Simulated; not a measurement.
# Br_N (0) in a 54-atom cell of GaN (F-43m), part 2 of 2

Wanted: the geometry of Br_N at charge 0 in GaN (F-43m), and the states that it brings. We take a cell of 54 host atoms with 1 N taken out and 1 Br put in.

Plane-wave PAW DFT, r2SCAN; relaxation and single points of a defect supercell.

So far: The starting structure; Relaxation, r2SCAN.

**2. Relaxation, r2SCAN (continued)**

Level of this step: plane-wave PAW DFT, r2SCAN; relaxation of all atoms of a defect supercell; PAW set soft_1.

Step by step:

```
step  energy less that of the first step (eV)  largest force component (eV/Å)
   1                                   0.0000                          9.1388
   2                                  -7.4552                          4.0469
   3                                 -10.8524                          1.3157
   4                                 -11.3939                          0.3602
   5                                 -11.4510                          0.3758
   6                                 -11.5253                          0.4428
   7                                 -11.2302                          1.1874
   8                                 -11.6519                          0.3693
   9                                 -11.6311                          0.4912
  10                                 -11.7152                          0.1694
  11                                 -11.7256                          0.1116
  12                                 -11.7224                          0.1854
  13                                 -11.7292                          0.0220
  14                                 -11.7295                          0.0105
```

Relaxation steps 7, 9, 12 were tried and not accepted.

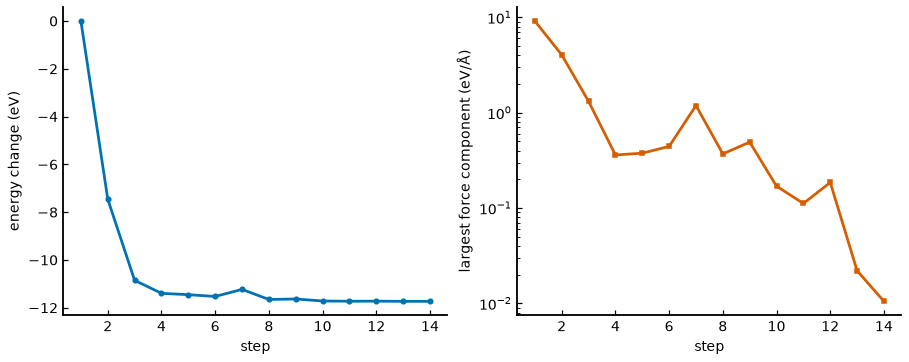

Energy and largest force along the relaxation.

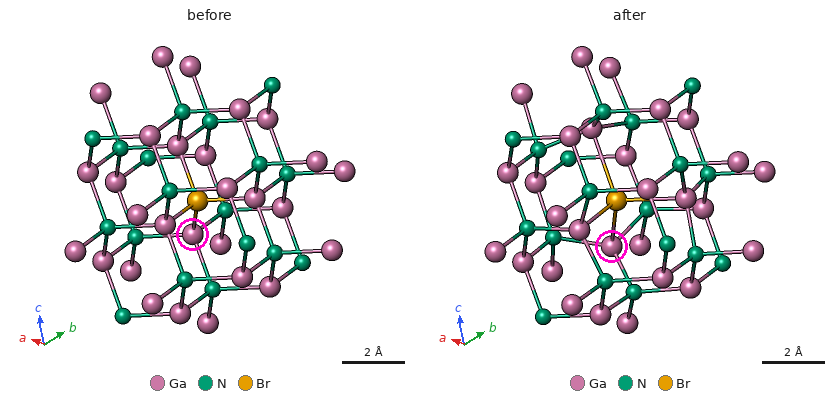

Before and after: the atoms that start within 5 Å of the centre. Ga27, which moves most, is ringed if it is among them.

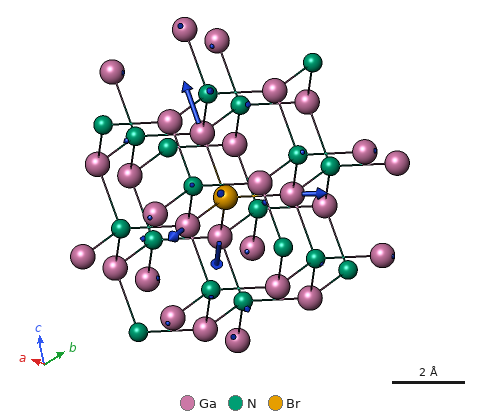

Displacements in the relaxation from the typed sites near the centre, exaggerated, the mean shift taken out; the longest in the cell stands for 0.63 Å.

The atoms that moved most (Å, from the sites as typed, ahead of the random displacement, the mean shift of all atoms taken out):

```
atom      dx      dy      dz  length
Ga27  -0.372  -0.372  -0.351   0.632
Ga29   0.371   0.371  -0.349   0.630
Ga45  -0.210   0.210   0.227   0.374
Ga33   0.210  -0.210   0.227   0.374
Br28  -0.002  -0.001  -0.111   0.111
 N30   0.037   0.037   0.075   0.091
 N26  -0.037  -0.037   0.074   0.091
 N10   0.069  -0.034  -0.021   0.080
```

The largest force component ends at 0.0105 eV/Å, within the tolerance of 0.02 eV/Å. The energy fell by 11.73 eV, counted from the randomly displaced start.

Neighbours of Br28 at the end:

```
atom  distance (Å)
Ga45         2.387
Ga33         2.388
Ga27         2.516
Ga29         2.518
 N22         3.142
 N10         3.143
 N24         3.144
 N12         3.145
```

**3. Single point on the relaxed structure**

This run also reports how far each state near the gap is spread, and the spin density at the nuclei.

Contents of q0_M2.point/input.yaml:

```yaml
crystal:
  checkpoint: "../q0_M2.relax.run"
  host: checkpoint
basis:
  ecutwfc: 500
  xc_grid: 2
hamiltonian:
  xc: r2scan
  pseudopotentials: { kind: paw, paw: { folder: soft_1 } }
kpoints:
  mp_grid: { grid: [2, 2, 2], shift: [0.5, 0.5, 0.5] }
magnetization:
  spin_polarized: true
  initial_magnetization: 2
  spin_locking: { lock_magnetization: hard }
scf:
  occupations: { method: fixed }
  max_iter: 60
output:
  forces: true
  eigenvalues: true
  charged_corrections:
    epsilon: 6.0
    static_epsilon: 10.56
    defect_position: [0.416667, 0.416667, 0.416667]
  eigenstates: { localisation: true }
  populations: true
  efg: {}
  band_densities: [{ bands: [v1, v1] }, { bands: [c1, c1] }]
  write_density: true
  write_potential: true
  volumetric_format: npy
checkpoint:
  read: "../q0_M2.relax.run"
  write: "../q0_M2.point.run"
  compress: false
  write_wavefunctions: false
  write_every: 100000
```

Launch:

```
> dft run input.yaml --threads 4 --pin off --max-ram 15073MiB --backend cpu --events-out ev --progress --plain --runs-dir out
```

Numbers of over 12 decimals in the logs are rounded to 6 here.

Output:

```text
[...]
crystal.checkpoint: the structure is that of <dir>, a `relax` run, at its step 14: its result, under r2scan at a charge of 0 e; 54 atoms read, 0 with a starting moment; crystal.structure_sha256 for this input is
[...]
Crystal: 54 atoms, lattice volume = 614.353 Å³
Basis set: ecut = 500 eV, 15593 PW (Γ), exchange–correlation on 144×144×144 points (8 copies of the dense FFT grid, shifted against one another)
Bands: 299, of which v1, the nominal top of the filled ones, is band 244 counted from 1 (243 counted from 0)
Symmetry: 1 space group operations
[...]
k-points: 4 of 8 (time reversal used)
[...]
Stability of the state it starts from, as read at its close in the collinear treatment: not read, because the mixer in use, unlike msr1, does not test its closes by its own steps (another_mixer); its run was given moments
Starting moments: Σ|m| = 2 μB on 54 of 54 sites; this step starts from the density that it was given
[...]
SCF iter   1: F=—  HF=-115163.099686 eV  |F-HF|=—  |Δ(HF+E_count)|=         —  Δρ=9.42e-7 (↑9.02e-7 ↓9.42e-7)  dr2=2.12e-8  dr2_τ=8.45e-11  dr2_m=2.54e-11  M=2.000 μB ∫|m|=2.151 μB  β_m=1.20  ethr=1.38e-11  ⟨swp⟩=3.0  Hψ=5880  notcnv=0
[...]
SCF iter   2: F=-115163.099686 eV  HF=-115163.099686 eV  |F-HF|=5.76e-9  |Δ(HF+E_count)|=   5.01e-9  Δρ=6.87e-7 (↑6.87e-7 ↓6.87e-7)  dr2=1.21e-8  dr2_τ=4.63e-11  dr2_m=2.98e-12  M=2.000 μB ∫|m|=2.151 μB  ethr=4.35e-12  ⟨swp⟩=6.0  Hψ=12050  notcnv=0
SCF 1 converged in 2 iterations: F = -115163.099686 eV  dr2 = 1.21e-8
[...]
this state was not tested for a lower state beside it, because the mixer in use, unlike msr1, does not test its closes by its own steps (another_mixer; see scf.mixing.algorithm and scf.lower_state_search)
SCF converged after 2 iterations
Magnetization: 2.0000 μB (245.0000 up, 243.0000 down)
Absolute magnetization: 2.1620 μB (∫|ρ↑−ρ↓|, with the PAW one-centre terms)
[...]
Per-site moments (μB) at R_I (Å): [(0.00177864, 0.797481), (0.041966, 0.795790), (0.00413893, 0.791704), [... 51 left out ...]
Free energy (F): -115163.099686 eV
[...]
Internal energy: -115163.099686 eV  (E = F + TS)
E sigma→0 (E₀):  -115163.099686 eV
Fermi energy:    12.672860 (↑ 12.846863, ↓ 9.644313) eV
[...]
--- Forces (eV/Å), atoms counted from 1 ---
  atom   1  Ga    -0.00061585     0.00002291    -0.00021228
  atom   2  N      0.00232906     0.00158394    -0.00296760
  [... 9 atoms left out ...]
  atom  12  N     -0.00231046    -0.00013441     0.00339455
  [... 3 atoms left out ...]
  atom  16  N     -0.00081480     0.00544115    -0.00075903
  [... 7 atoms left out ...]
  atom  24  N     -0.00002709    -0.00114200     0.00177801
  [... 2 atoms left out ...]
  atom  27  Ga     0.00126117     0.00014974     0.00183283
  atom  28  Br     0.01051599     0.00323505    -0.00488983
  atom  29  Ga     0.00111566    -0.00032509     0.00144318
  [... 3 atoms left out ...]
  atom  33  Ga     0.00576330    -0.00153508     0.00078744
  [... 6 atoms left out ...]
  atom  40  N      0.00354926     0.00116328    -0.00096120
  [... 4 atoms left out ...]
  atom  45  Ga    -0.00043707     0.00452953     0.00326704
  atom  46  N     -0.00089043    -0.00001227    -0.00042571
  [... 8 atoms left out ...]
  max |Σ_I F_I| component: 3.85e-3 eV/Å
--- PAW observables at the nuclei: V_zz in 10²¹ V/m², potentials from the cell's mean, atoms counted from 1 ---
  [... 22 lines on atoms farther from the defect left out ...]
  atom  12  N  V_zz =    -1.482659   η = 0.6630   by run symmetry: allowed
            electrostatic potential = -518.517492 V   contact ρ = 1412.775549 e/Å³   contact ρ_s (e/Å³): all electrons +1.071373, valence +1.116335
  [... 6 lines on atoms farther from the defect left out ...]
  atom  16  N  V_zz =    +1.371405   η = 0.5075   by run symmetry: allowed
[...]
atom  24  N  V_zz =    -1.483444   η = 0.6622   by run symmetry: allowed
[...]
atom  27  Ga V_zz =    +9.778166   η = 0.1203   by run symmetry: allowed
[...]
atom  28  Br V_zz =    -6.353326   η = 0.5545   by run symmetry: allowed
[...]
atom  29  Ga V_zz =    +9.829408   η = 0.1128   by run symmetry: allowed
[...]
atom  33  Ga V_zz =   +18.437741   η = 0.0541   by run symmetry: allowed
[...]
atom  40  N  V_zz =    +1.373363   η = 0.5097   by run symmetry: allowed
[...]
atom  45  Ga V_zz =   +18.436128   η = 0.0538   by run symmetry: allowed
[...]
atom  46  N  V_zz =    +1.417797   η = 0.5699   by run symmetry: allowed
[...]
--- Band table (eV; the first three rows and the last of 8) ---
[...]
[... further k-points left out ...]
--- Löwdin populations: 54 sites ---
  site symbol       q [e]    m [muB]
     0     Ga     12.1700     0.0085
     1      N      5.8099     0.0545
  [... 9 atoms left out ...]
    11      N      5.8201     0.0825
  [... 3 atoms left out ...]
    15      N      5.8126     0.0119
  [... 7 atoms left out ...]
    23      N      5.8201     0.0825
  [... 2 atoms left out ...]
    26     Ga     12.3805     0.2433
    27     Br      6.7371     0.0017
    28     Ga     12.3800     0.2426
  [... 3 atoms left out ...]
    32     Ga     12.2477     0.0089
  [... 6 atoms left out ...]
    39      N      5.8126     0.0119
  [... 4 atoms left out ...]
    44     Ga     12.2477     0.0089
    45      N      5.8088     0.0076
  [... 8 atoms left out ...]
  spilling = 0.001878 (of n_electrons = 488.000000)
--- Band densities, each state counted as filled ---
  window                                       electrons  max residual (eV)  cut levels
  bands: [v1, v1]                    1.000000 + 1.000000             3.0e-5           0
  bands: [c1, c1]                    1.000000 + 1.000000             3.8e-5           0
```

Wall time 2.3 min (4 threads of Arm Neoverse V1, shared host); peak memory 4.8 GiB; 8.5 min of CPU time.

From eigenstates.tsv, first k-point; energies on the run's zero. The participation number counts the atoms that a state is spread over, of 54; bands count from 0.

```
spin  band  energy (eV)  occupation  participation  largest share on  share
down   237        8.993        1.00           21.4               N30   0.13
down   238        9.011        1.00           26.6               N24   0.08
down   239        9.194        1.00           35.4               N24   0.04
down   240        9.202        1.00           33.9               N30   0.06
down   241        9.639        1.00           33.8               N26   0.04
down   242        9.644        1.00           33.5               N36   0.04
down   243       12.499        0.00           51.5              Ga27   0.03
down   244       13.647        0.00           27.3              Ga27   0.11
down   245       13.915        0.00           32.4              Ga29   0.09
down   246       14.193        0.00           33.8              Ga45   0.07
down   247       14.205        0.00           45.7              Ga33   0.05
  up   239        9.142        1.00           35.6               N24   0.04
  up   240        9.149        1.00           34.9               N30   0.05
  up   241        9.587        1.00           33.8               N14   0.04
  up   242        9.591        1.00           33.3               N36   0.05
  up   243       11.980        1.00           31.9              Ga27   0.08
  up   244       12.572        1.00           19.5              Ga27   0.12
  up   245       13.245        0.00           44.3              Ga29   0.06
  up   246       14.108        0.00           42.4              Ga45   0.06
  up   247       14.140        0.00           33.4              Ga33   0.07
  up   248       14.483        0.00           43.4              Br28   0.04
  up   249       14.659        0.00           47.1               Ga5   0.03
```

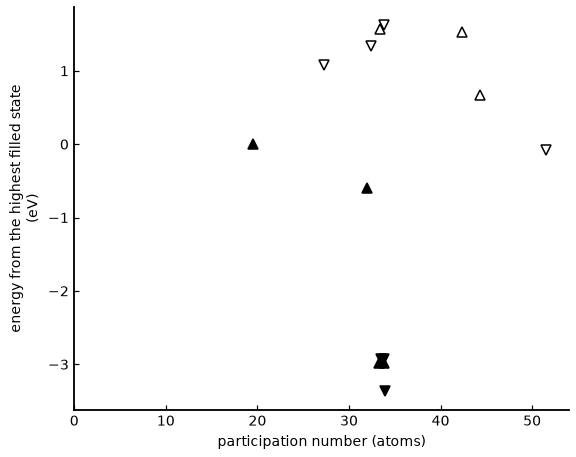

States next to the filling edge at the first k-point: energy against spread. Filled marks are occupied, open marks empty; triangles up and down are the spins.

Under r2SCAN at the first k-point of a 2×2×2 shifted mesh, the highest filled state is spin up, spread over 19 of 54 atoms, and the lowest empty one, 0.07 eV below it, is spin down, spread over 52 of 54 atoms.

Löwdin populations of the atoms near the centre, and their excess over far atoms of the same element, which can also hold differences between inequivalent host sites (the log counts sites from 0):

```
atom  distance from the centre (Å)  electrons  excess
Br28                          0.11      6.737       -
Ga45                          2.32     12.248   0.065
Ga33                          2.32     12.248   0.065
Ga29                          2.57     12.380   0.198
Ga27                          2.58     12.380   0.198
 N40                          3.20      5.813   0.003
 N16                          3.21      5.813   0.003
 N24                          3.22      5.820   0.010
```

The largest moments in the atoms' spheres: N8 0.08, N20 0.08, N10 0.07, N22 0.07, N24 0.07, N12 0.07 μB.

Isotropic hyperfine couplings from the contact spin densities (Fermi contact term with core polarisation, no dipolar part), the largest:

```
atom  isotope  distance from the centre (Å)  contact spin density (e/Å³)  A (MHz)
Ga27     69Ga                          2.58                         6.14    489.6
Ga29     69Ga                          2.57                         6.07    483.6
 Ga3     69Ga                          4.90                        0.503     40.1
Ga41     69Ga                          3.74                        0.429     34.2
Ga17     69Ga                          3.74                        0.429     34.2
Ga11     69Ga                          3.74                        0.426     34.0
Ga23     69Ga                          3.73                        0.426     33.9
Ga39     69Ga                          3.74                        0.425     33.9
Ga15     69Ga                          3.75                        0.425     33.9
Ga47     69Ga                          3.74                        0.414     33.0
```

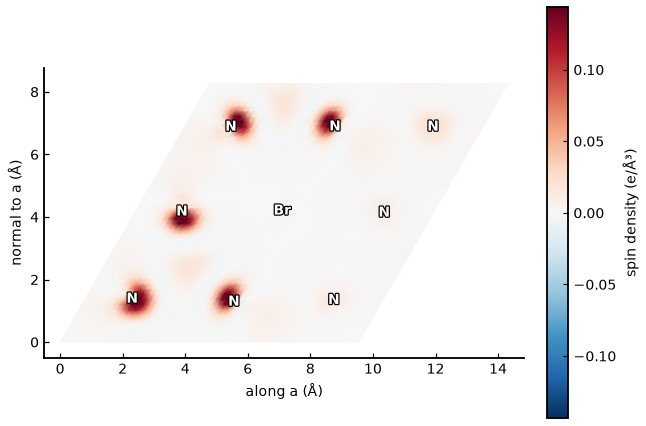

Spin density in the ac plane at fractional y = 0.417, through the centre, with atoms of N and Br within 0.45 Å of it.

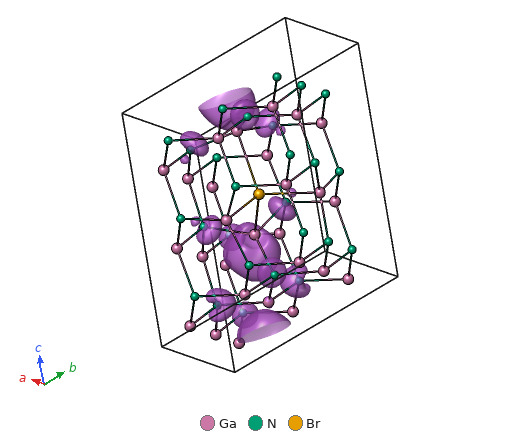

Surface of spin density = 0.031 e/Å³, which holds about 50 % of the integral of its size.

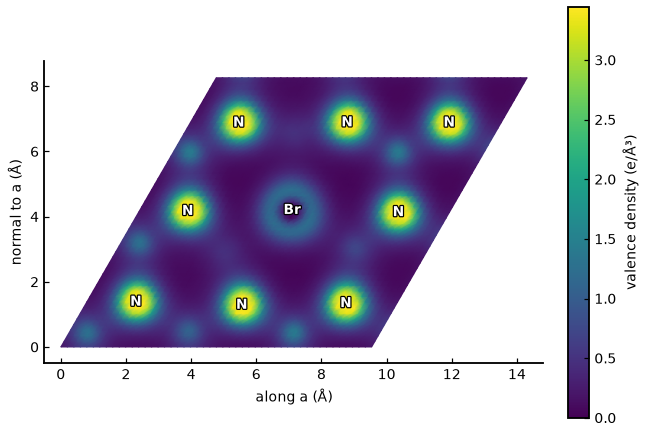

Valence density in the ac plane at fractional y = 0.417, through the centre, with atoms of N and Br within 0.45 Å of it. It is the smooth field of the valence electrons, not physical close to the nuclei.

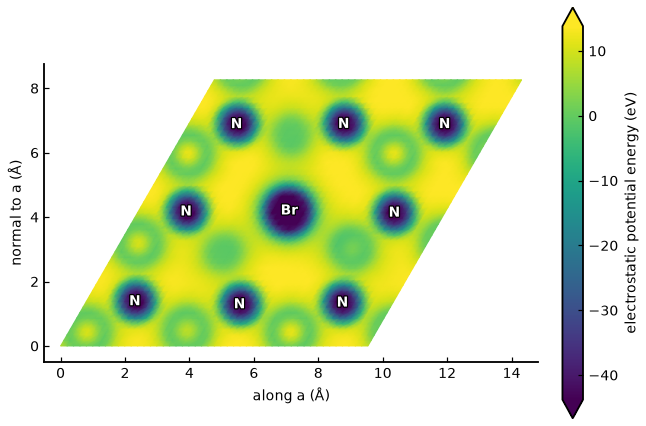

Electrostatic potential energy in the ac plane at fractional y = 0.417, through the centre, with atoms of N and Br within 0.45 Å of it. With pseudopotentials it is smooth inside the atoms' cores, unlike the true potential.

From the caveats of place-levels on the r2SCAN run of this state at a 2×2×2 shifted mesh, each cut to its opening words:

- charge 0 (2 μB): its moments are held at its close (magnetization.spin_locking), by a field of 0.037 eV a Bohr magneton, and its energy and levels are of the state that this [...]
- charge 0 (2 μB): flagged: stability check not made

**4. Results**

```yaml
charge: 0
total_moment: 2.00 μB, locked in the input
energy_over_the_lowest_state_of_this_charge_uncorrected: 0.29 eV
energy_gained_in_the_first_finished_relaxation_of_this_state_as_set_up: 11.73 eV, from the randomly displaced start
largest_displacement_from_the_ideal_sites: 0.63 Å
neighbours_of_br28: Ga 2.39, Ga 2.39, Ga 2.52, Ga 2.52, N 3.14, N 3.14, N 3.14, N 3.14 Å
move_of_br28_off_its_site: 0.11 Å
highest_filled_state_at_the_first_k_point: spin up, spread over 19 of 54 atoms
lowest_empty_state_at_the_first_k_point: 0.07 eV below it, spin down, spread over 52 of 54 atoms
```

At charge 0 the cell relaxes by 11.73 eV from its start (a figure that depends in part on that start) in its first finished relaxation; after the last one (r2SCAN) atoms stand up to 0.63 Å from the ideal sites; at the first k-point the highest filled state is spread over 19 of 54 atoms and the lowest empty one lies 0.07 eV below it. place-levels (r2SCAN) holds charge 0 at 0 μB (lowest) and 2 μB (0.29 eV over the lowest), and puts (+1/0) at 2.97 eV (with band filling) (no change of the lowest state) and (0/−1) at 2.60 eV (with band filling) (no change of the lowest state) above the valence top, with a gap of 2.17 eV. Another run of this charge, with another spin or start, lies 0.29 eV lower under r2SCAN at a 2×2×2 shifted mesh, so this is not the ground state. The energy fell by 11.729 eV from the randomly displaced start; against the sites as typed, Ga27 ends farthest off, by 0.63 Å, once the mean shift is taken out. Under r2SCAN the spin or a carrier reads as spread out; as far as it is, those hyperfine couplings shrink as the cell grows and aren't those of a centre alone. What this leaves open: r2SCAN makes the gap too small and tends to spread out bound carriers.

[Logs are printed without paths, hosts, clocks, repeated set-up lines and the standing remarks that a program may print on its own settings, such as how far it seeks lower states.]

[Hosts, paths, dates, database ids (printed as entryN), source tags and the programs' standing remarks are cut or masked in the printed files.]

[A defect's name tells the site on which it was built; relaxed atoms can leave that site.]

[For some hosts the program warned that the k-mesh of the response run may be too coarse for force constants and the static dielectric constant; such warnings are not shown here.]
